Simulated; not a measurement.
# Sn_Si (−1) in a 54-atom cell of SiC (F-43m), part 2 of 2

How does the lattice of SiC (F-43m) respond to Sn_Si at charge −1, and which states lie at the filling edge? The model is a cell of 54 host atoms with 1 Si taken out and 1 Sn put in.

Plane-wave PAW DFT, r2SCAN; relaxation and single points of a defect supercell at fixed charge in a uniform background.

So far: Set-up; Geometry, r2SCAN.

## (2) Geometry, r2SCAN (continued)

Level of this step: plane-wave PAW DFT, r2SCAN; relaxation of all atoms of a defect supercell at fixed charge in a uniform background; PAW set soft_1.

Step by step:

```
step  energy less that of the first step (eV)  largest force component (eV/Å)
   1                                   0.0000                          5.2573
   2                                  -3.7272                          1.2282
   3                                  -4.3126                          0.1673
   4                                  -4.3184                          0.0493
   5                                  -4.3189                          0.0065
```

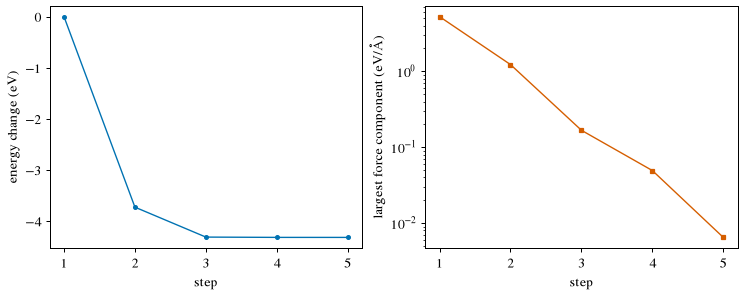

Energy and largest force along the relaxation.

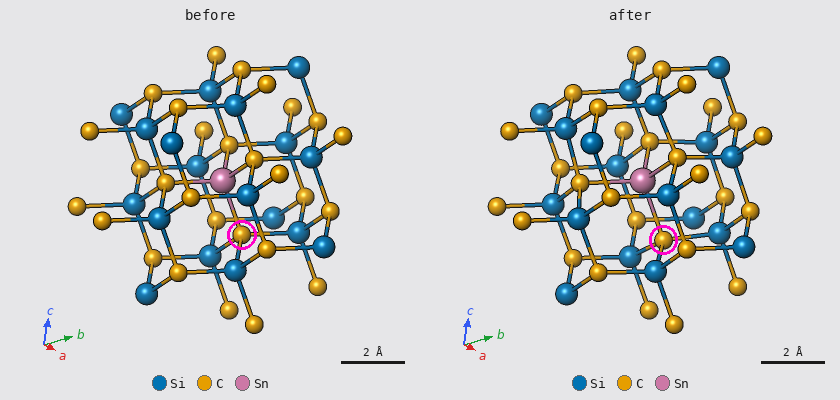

Before and after: the atoms that start within 5 Å of the centre. C34, which moves most, is ringed if it is among them.

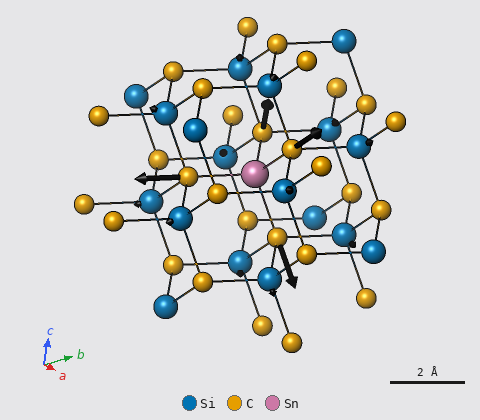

Displacements in the relaxation from the typed sites near the centre, exaggerated, the mean shift taken out; the longest in the cell stands for 0.19 Å.

The atoms that moved most (Å, from the sites as typed, ahead of the random displacement, the mean shift of all atoms taken out):

| atom | dx | dy | dz | length |
| --- | --- | --- | --- | --- |
| C34 | -0.107 | -0.107 | 0.108 | 0.185 |
| C18 | 0.107 | -0.107 | -0.107 | 0.185 |
| C30 | -0.107 | 0.107 | -0.106 | 0.185 |
| C36 | 0.107 | 0.107 | 0.107 | 0.185 |
| Si53 | 0.008 | 0.022 | 0.022 | 0.032 |
| Si23 | 0.022 | 0.008 | 0.022 | 0.032 |
| Si31 | 0.022 | 0.022 | 0.008 | 0.032 |
| Si21 | -0.008 | -0.021 | 0.022 | 0.032 |

The largest force component ends at 0.0065 eV/Å, within the tolerance of 0.02 eV/Å. The energy fell by 4.32 eV, counted from the randomly displaced start.

Neighbours of Sn35 at the end:

| atom | distance (Å) |
| --- | --- |
| C30 | 2.071 |
| C18 | 2.071 |
| C34 | 2.071 |
| C36 | 2.074 |
| Si33 | 3.108 |
| Si17 | 3.108 |
| Si29 | 3.108 |
| Si51 | 3.111 |
| Si21 | 3.111 |
| Si5 | 3.111 |
| Si13 | 3.111 |
| Si47 | 3.111 |
| Si25 | 3.111 |
| Si23 | 3.113 |
| Si31 | 3.113 |
| Si53 | 3.114 |

## (3) Single point

This run also reports how far each state near the gap is spread, and the spin density at the nuclei.

The input, qm1_M1.point/input.yaml:

```yaml
crystal:
  checkpoint: "../qm1_M1.relax.run"
  host: checkpoint
total_charge: -1
basis:
  ecutwfc: 500
  xc_grid: 2
hamiltonian:
  xc: r2scan
  pseudopotentials: { kind: paw, paw: { folder: soft_1 } }
kpoints:
  mp_grid: { grid: [2, 2, 2], shift: [0.5, 0.5, 0.5] }
magnetization:
  spin_polarized: true
  initial_magnetization: 1
  spin_locking: { lock_magnetization: hard }
scf:
  occupations: { method: fixed }
  max_iter: 80
output:
  forces: true
  eigenvalues: true
  charged_corrections:
    epsilon: 7.06
    static_epsilon: 10.43
    defect_position: [0.333333, 0.666667, 0.666667]
  eigenstates: { localisation: true }
  populations: true
  efg: {}
  band_densities: [{ bands: [v1, v1] }, { bands: [c1, c1] }]
  write_density: true
  write_potential: true
  volumetric_format: npy
checkpoint:
  read: "../qm1_M1.relax.run"
  write: "../qm1_M1.point.run"
  compress: false
  write_wavefunctions: false
  write_every: 100000
```

Launch:

```
dft run input.yaml --threads 4 --pin off --max-ram 7536MiB --backend cpu --events-out ev --progress --plain --runs-dir out
```

Numbers of over 12 decimals in the logs are rounded to 6 here.

What it wrote:

```text
[...]
crystal.checkpoint: the structure is that of <dir>, a `relax` run, at its step 5: its result, under r2scan at a charge of -1 e; 54 atoms read, 0 with a starting moment; crystal.structure_sha256 for this input is
Sn: output.efg is read without spin–orbit coupling, which moves field gradients at and beside such atoms by some per cent and up to a factor of two; PAW files take it under magnetization.noncollinear and magnetization.spin_orbit
[...]
Crystal: 54 atoms, lattice volume = 558.142 Å³
Basis set: ecut = 500 eV, 14163 PW (Γ), exchange–correlation on 144×144×144 points (8 copies of the dense FFT grid, shifted against one another)
Bands: 168, of which v1, the nominal top of the filled ones, is band 114 counted from 1 (113 counted from 0)
Symmetry: 1 space group operations
[...]
k-points: 4 of 8 (time reversal used)
[...]
Stability of the state it starts from, as read at its close in the collinear treatment: not read, because the mixer in use, unlike msr1, does not test its closes by its own steps (another_mixer); its run was given moments
Starting moments: Σ|m| = 1 μB on 54 of 54 sites; this step starts from the density that it was given
[...]
SCF iter   1: F=—  HF=-29450.272878 eV  |F-HF|=—  |Δ(HF+E_count)|=         —  Δρ=1.56e-6 (↑1.56e-6 ↓1.56e-6)  dr2=3.36e-8  dr2_τ=1.71e-10  dr2_m=5.16e-12  M=1.000 μB ∫|m|=1.035 μB  β_m=1.20  ethr=4.68e-11  ⟨swp⟩=3.0  Hψ=3166  notcnv=0
[...]
SCF iter   2: F=-29450.272878 eV  HF=-29450.272878 eV  |F-HF|=1.09e-8  |Δ(HF+E_count)|=   7.53e-9  Δρ=1.17e-6 (↑1.17e-6 ↓1.17e-6)  dr2=1.88e-8  dr2_τ=9.76e-11  dr2_m=3.58e-13  M=1.000 μB ∫|m|=1.035 μB  ethr=1.48e-11  ⟨swp⟩=7.0  Hψ=6480  notcnv=0
SCF 1 converged in 2 iterations: F = -29450.272878 eV  dr2 = 1.88e-8
[...]
this state was not tested for a lower state beside it, because the mixer in use, unlike msr1, does not test its closes by its own steps (another_mixer; see scf.mixing.algorithm and scf.lower_state_search)
SCF converged after 2 iterations
Magnetization: 1.0000 μB (114.0000 up, 113.0000 down)
Absolute magnetization: 1.0397 μB (∫|ρ↑−ρ↓|, with the PAW one-centre terms)
[...]
Per-site moments (μB) at R_I (Å): [(0.00483533, 0.777852), (0.00172096, 0.777500), (0.00478641, 0.777572), [... 51 left out ...]
Free energy (F): -29450.272878 eV
[...]
Internal energy: -29450.272878 eV  (E = F + TS)
E sigma→0 (E₀):  -29450.272878 eV
Fermi energy:    12.169248 (↑ 12.397897, ↓ 9.660092) eV
[...]
--- Forces (eV/Å), atoms counted from 1 ---
  atom   1  Si     0.00079912     0.00074157     0.00016277
  atom   2  C     -0.00435073     0.00251141    -0.00143620
  [... 10 atoms left out ...]
  atom  13  Si     0.00196935     0.00257452     0.00162205
  [... 4 atoms left out ...]
  atom  18  C     -0.00220737    -0.00034457    -0.00114782
  [... 6 atoms left out ...]
  atom  25  Si     0.00014264     0.00067319     0.00515670
  [... 3 atoms left out ...]
  atom  29  Si    -0.00080587     0.00108284     0.00263648
  atom  30  C     -0.00143679     0.00236695    -0.00462149
  atom  31  Si     0.00208335     0.00222455    -0.00178110
  [... 2 atoms left out ...]
  atom  34  C      0.00252911    -0.00074215    -0.00280060
  atom  35  Sn     0.00239314     0.00133491     0.00300082
  atom  36  C     -0.00649550    -0.00423259    -0.00480132
  [... 10 atoms left out ...]
  atom  47  Si     0.00182646     0.00073675    -0.00061291
  [... 7 atoms left out ...]
  max |Σ_I F_I| component: 3.15e-3 eV/Å
--- PAW observables at the nuclei: V_zz in 10²¹ V/m², potentials from the cell's mean, atoms counted from 1 ---
  [... 24 lines on atoms farther from the defect left out ...]
  atom  13  Si V_zz =    +0.807629   η = 0.4566   by run symmetry: allowed
            electrostatic potential = -1362.060202 V   contact ρ = 12850.632364 e/Å³   contact ρ_s (e/Å³): all electrons +0.027436, valence +0.025557
  [... 8 lines on atoms farther from the defect left out ...]
  atom  18  C  V_zz =    +0.652038   η = 0.0667   by run symmetry: allowed
[...]
atom  25  Si V_zz =    +0.805426   η = 0.4631   by run symmetry: allowed
[...]
atom  29  Si V_zz =    +0.722684   η = 0.6518   by run symmetry: allowed
[...]
atom  30  C  V_zz =    +0.651303   η = 0.0659   by run symmetry: allowed
[...]
atom  31  Si V_zz =    +0.778622   η = 0.4389   by run symmetry: allowed
[...]
atom  34  C  V_zz =    +0.652138   η = 0.0669   by run symmetry: allowed
[...]
atom  35  Sn V_zz =    +0.231755   η = 0.0648   by run symmetry: allowed
[...]
atom  36  C  V_zz =    +0.686032   η = 0.0014   by run symmetry: allowed
[...]
atom  47  Si V_zz =    +0.804904   η = 0.4610   by run symmetry: allowed
[...]
--- Charged-cell corrections in eV (Makov–Payne, q = -1.000 e, ε = 7.060 of the electrons, 10.430 with the ions) ---
[...]
E_corr1          = +0.357746  (monopole, q²α_M/2εL)
  F Makov-Payne    = n/a  (the rows are of the electrons' constant alone; dft place-levels tells what screens the charge)
[...]
--- Band table (eV; the first three rows and the last of 8) ---
[...]
[... further k-points left out ...]
--- Löwdin populations: 54 sites ---
  site symbol       q [e]    m [muB]
     0     Si      2.9706     0.0260
     1      C      4.9823     0.0071
  [... 10 atoms left out ...]
    12     Si      2.9602     0.0233
  [... 4 atoms left out ...]
    17      C      5.0375     0.0101
  [... 6 atoms left out ...]
    24     Si      2.9603     0.0233
  [... 3 atoms left out ...]
    28     Si      2.9613     0.0241
    29      C      5.0375     0.0101
    30     Si      2.9606     0.0244
  [... 2 atoms left out ...]
    33      C      5.0375     0.0101
    34     Sn     12.7829     0.0175
    35      C      5.0397     0.0158
  [... 10 atoms left out ...]
    46     Si      2.9602     0.0233
  [... 7 atoms left out ...]
  spilling = 0.010214 (of n_electrons = 227.000000)
--- Band densities, each state counted as filled ---
  window                                       electrons  max residual (eV)  cut levels
  bands: [v1, v1]                    1.000000 + 1.000000             2.4e-5           0
  bands: [c1, c1]                    1.000000 + 1.000000             2.1e-5           2
```

Wall time 60 s (4 threads of Arm Neoverse V1, shared host); peak memory 2.9 GiB.

From eigenstates.tsv, first k-point; energies on the run's zero. The participation number counts the atoms that a state is spread over, of 54; bands count from 0.

```
spin  band  energy (eV)  occupation  participation  largest share on  share
down   107        8.901        1.00           33.1               C12   0.07
down   108        9.043        1.00           22.4               C36   0.13
down   109        9.172        1.00           28.9               C30   0.08
down   110        9.172        1.00           28.9               C34   0.10
down   111        9.660        1.00           29.2               C18   0.08
down   112        9.660        1.00           29.2               C34   0.09
down   113       12.539        0.00           50.0              Si37   0.03
down   114       12.588        0.00           49.9               Si9   0.03
down   115       12.588        0.00           49.9               Si9   0.03
down   116       13.303        0.00           50.0              Si17   0.03
down   117       13.343        0.00           50.6              Si53   0.03
  up   108        9.024        1.00           22.4               C36   0.13
  up   109        9.164        1.00           28.9               C30   0.08
  up   110        9.164        1.00           28.9               C34   0.10
  up   111        9.650        1.00           29.2               C18   0.08
  up   112        9.650        1.00           29.2               C34   0.09
  up   113       12.398        1.00           49.9              Si37   0.03
  up   114       12.494        0.00           49.9              Si27   0.03
  up   115       12.494        0.00           49.9              Si15   0.03
  up   116       13.184        0.00           49.7              Si17   0.03
  up   117       13.261        0.00           50.5              Si53   0.03
  up   118       13.261        0.00           50.5              Si23   0.03
```

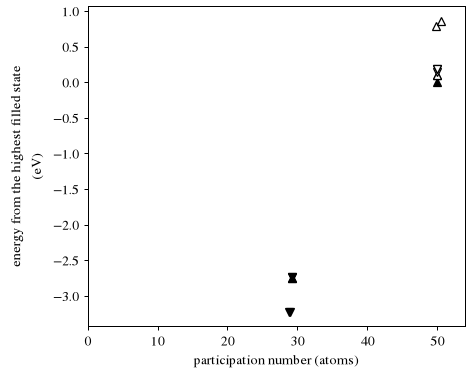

States next to the filling edge at the first k-point: energy against spread. Filled marks are occupied, open marks empty; triangles up and down are the spins.

Löwdin populations of the atoms near the centre, and their excess over far atoms of the same element, which can also hold differences between inequivalent host sites (the log counts sites from 0):

```csv
atom,distance from the centre (Å),electrons,excess
Sn35,0.01,12.783,-
C30,2.06,5.037,0.050
C36,2.07,5.040,0.052
C18,2.07,5.038,0.050
C34,2.08,5.037,0.050
Si25,3.10,2.960,-0.007
Si29,3.10,2.961,-0.006
Si47,3.10,2.960,-0.007
```

The atoms' spheres hold 0.17 of the 1 μB, none over 0.01 μB.

Isotropic hyperfine couplings from the contact spin densities (Fermi contact term with core polarisation, no dipolar part), the largest:

```
atom  isotope  distance from the centre (Å)  contact spin density (e/Å³)  A (MHz)
 C38      13C                          5.65                        0.211     35.2
 C36      13C                          2.07                        0.201     33.4
 C10      13C                          5.65                        0.191     31.8
 C18      13C                          2.07                        0.153     25.4
 C30      13C                          2.06                        0.152     25.4
 C34      13C                          2.08                        0.152     25.4
 C40      13C                          5.65                        0.140     23.3
 C44      13C                          5.65                        0.140     23.3
  C2      13C                          5.65                        0.140     23.3
 C12      13C                          3.61                        0.131     21.9
```

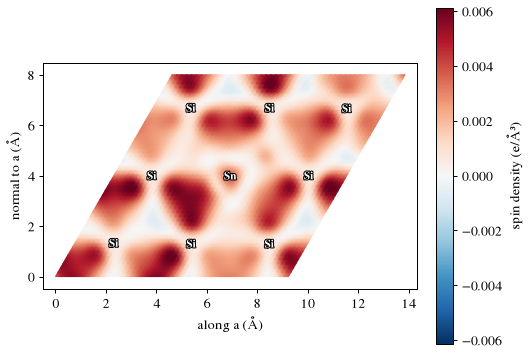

Spin density in the ac plane at fractional y = 0.667, through the centre, with atoms of Si and Sn within 0.45 Å of it.

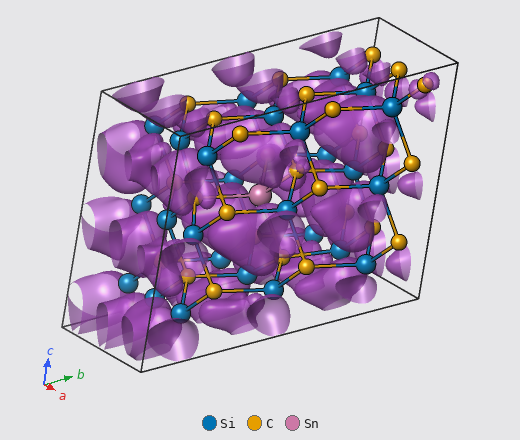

Surface of spin density = 0.0035 e/Å³, which holds about 50 % of the integral of its size.

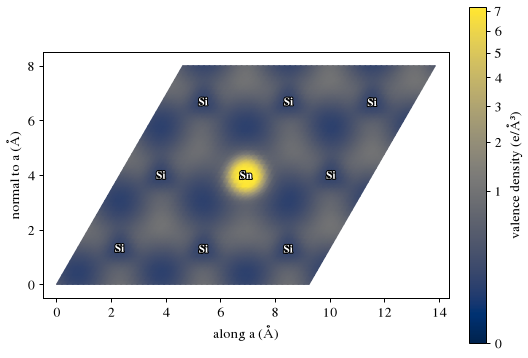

Valence density in the ac plane at fractional y = 0.667, through the centre, with atoms of Si and Sn within 0.45 Å of it. It is the smooth field of the valence electrons, not physical close to the nuclei. The colour scale is stretched toward low values.

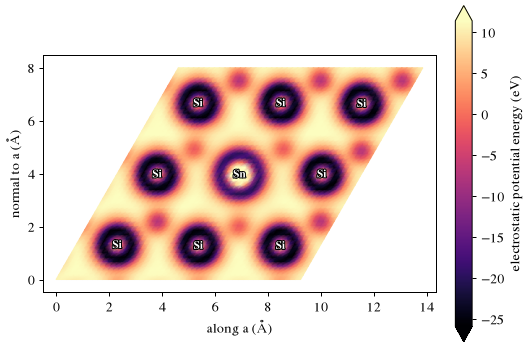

Electrostatic potential energy in the ac plane at fractional y = 0.667, through the centre, with atoms of Si and Sn within 0.45 Å of it. With pseudopotentials it is smooth inside the atoms' cores, unlike the true potential.

From the caveats of place-levels on the r2SCAN run of this state at a 2×2×2 shifted mesh, each cut to its opening words:

- charge −1 (1 μB): it parts from the run at its places by a charge that spreads by about 3.3 Å along one vector (1.3 Å or more is wide), by its potential at epsilon 7.06, taken [...]
- charge −1 (1 μB): a band-filling correction moves a carrier to the host's band edge, which changes its energy by -0.708 eV
- charge −1 (1 μB): its alignment with the host at atomic sites is doubtful: the mean over the far sites moves by +0.1299 eV from their farther parts to their nearer, more than [...]
- charge −1 (1 μB): flagged: stability check not made

## (4) Outcome

```
charge                                                                 : −1
total moment                                                           : 1.00 μB, locked in the input
energy gained in the first finished relaxation of this state as set up : 4.32 eV, from the randomly displaced start
largest displacement from the ideal sites                              : 0.19 Å
neighbours of Sn35                                                     : C 2.07, C 2.07, C 2.07, C 2.07, Si 3.11, Si 3.11, Si 3.11, Si 3.11, Si 3.11, Si 3.11, Si 3.11, Si 3.11, Si 3.11, Si 3.11 Å
move of Sn35 off its site                                              : 0.00 Å
states at the filling edge                                             : highest filled above lowest empty
```

**Reading.** At charge −1 the cell relaxes by 4.32 eV from its start (a figure that depends in part on that start) in its first finished relaxation; after the last one (r2SCAN) atoms stand up to 0.19 Å from the ideal sites. place-levels (r2SCAN) holds charge −1 at 1 μB, and puts (0/−1) at 1.76 eV (with band filling) above the valence top, with a gap of 1.71 eV. The energy fell by 4.319 eV from the randomly displaced start; against the sites as typed, C34 ends farthest off, by 0.19 Å, once the mean shift is taken out. Against a neutral run at the same places, place-levels reads the difference in charge as wide (3.26 Å where it is widest against the cell, wide from 1.31 Å); the carrier so read can be that of either run. Under r2SCAN at a 2×2×2 shifted mesh, the highest filled level lies above the lowest empty one, over k-points or spin channels, which fixed occupations don't describe. Under r2SCAN at a 2×2×2 shifted mesh, the place-levels run that reads this state adds a band-filling term of -0.71 eV, which it does where it finds carriers beyond a band edge of the host. Under r2SCAN the spin or a carrier reads as spread out; as far as it is, those hyperfine couplings shrink as the cell grows and aren't those of a centre alone. What this leaves open: r2SCAN makes the gap too small and tends to spread out bound carriers; spin–orbit coupling, which can matter with heavy atoms, is left out.

[Logs are printed without paths, hosts, clocks, repeated set-up lines and the standing remarks that a program may print on its own settings, such as how far it seeks lower states.]

[Hosts, paths, dates, database ids (printed as entryN), source tags and the programs' standing remarks are cut or masked in the printed files.]

[A defect's name tells the site on which it was built; relaxed atoms can leave that site.]

[For some hosts the program warned that the k-mesh of the response run may be too coarse for force constants and the static dielectric constant; such warnings are not shown here.]
